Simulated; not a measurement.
# Electron bands of CsSnBr₃, by element

CsSnBr₃ (space group Pm3̄m, No. 221), with a = 5.839 Å. Computed with PBE (a plane-wave cutoff of 420 eV and 4 × 4 × 4 k-points). The size of the dots shows how much of each state lies on each element, as shares of the weight projected on atoms.

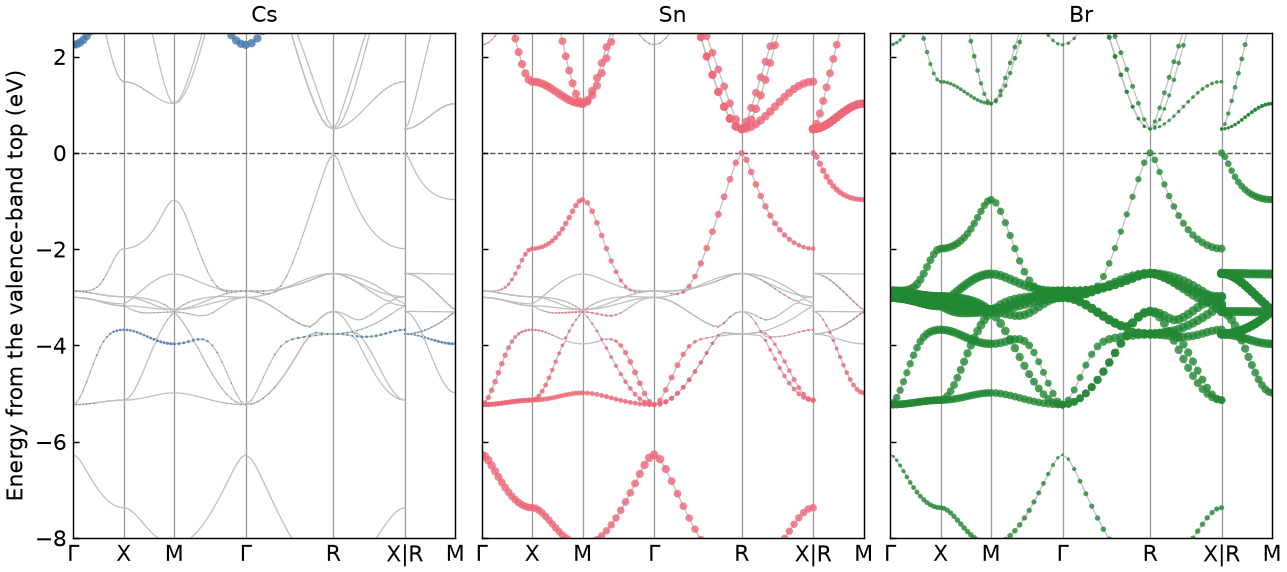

At the valence-band top, at R, 61 % of the weight lies on Br and 39 % on Sn. At the conduction-band bottom, at R, 89 % of the weight lies on Sn and 11 % on Br. Both band edges lie at R on this path. The smallest gap on the path, 0.50 eV, is a vertical one to within 0.01 eV. No spin–orbit coupling is included, which for Sn changes the bands noticeably.

Cost of the run (SCF, bands and DOS, PBE, CsSnBr3, 5 atoms, k-mesh 4×4×4, cutoff 420 eV, dense mesh 8×8×8): 19 s of wall time on 2 threads of Arm Neoverse V2, shared host.
